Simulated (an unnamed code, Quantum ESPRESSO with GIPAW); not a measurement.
# K₂NHS₂O₆: the ¹⁷O central transition at 9.4 and 14.1 T

K₂NHS₂O₆ in the monoclinic space group C2/c. GIPAW with PBEsol, as programmed for Quantum ESPRESSO, gave the shielding tensors, after the atoms had been relaxed in the given cell. The field gradients at the nuclei come from a PBEsol calculation by the unnamed code on the same atoms. ¹⁷O has spin 5/2. Drawn is its central transition under fast spinning, to second order in the quadrupolar coupling, with 4.2 ppm of broadening; dotted lines mark the isotropic shifts.

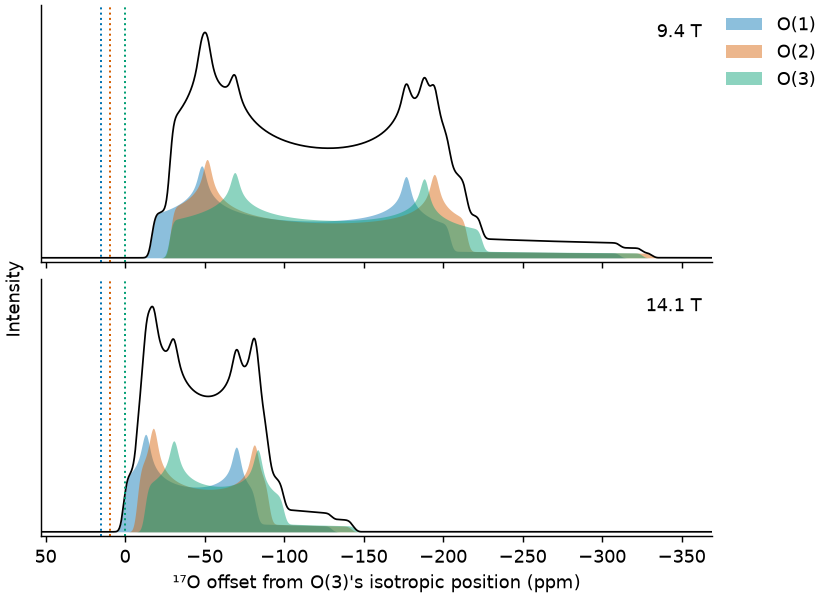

| site | neighbours | atoms in the computed cell | offset (ppm) | C_Q (MHz) | η |
| --- | --- | --- | --- | --- | --- |
| O(1) | one S and three K at 1.47 to 2.83 Å | 4 | 15.2 | 7.99 | 0.17 |
| O(2) | one S and two K at 1.48 to 2.83 Å | 4 | 9.2 | 8.17 | 0.12 |
| O(3) | one S and three K at 1.46 to 3.12 Å | 4 | 0.0 | 7.96 | 0.22 |

Each site gives one such line: its steps and horns come from crystallites in all orientations, not from several sites. The second-order effect pulls the line to the right of its isotropic position, the centre of gravity of O(2) by 136.6 ppm at 9.4 T and by 60.7 ppm at 14.1 T. In ppm it falls with the square of the field, so the line also narrows by the same factor, 2.2.

Measured cost of this study's runs, whether or not they are used above (PBEsol, K2HS2NO6, 24 atoms), on shared hosts:

| program | run | k-mesh | cutoff | hardware | wall time |
| --- | --- | --- | --- | --- | --- |
| unnamed code | SCF and fields at the nuclei | 3×3×3 | 420 eV | 4 threads of Arm Neoverse V1 | 6.4 s |

Each time is that of one step. Some steps read the files of earlier runs, which need not all be listed here.

[This study's Quantum ESPRESSO runs used a patched development version (8.0dev).]
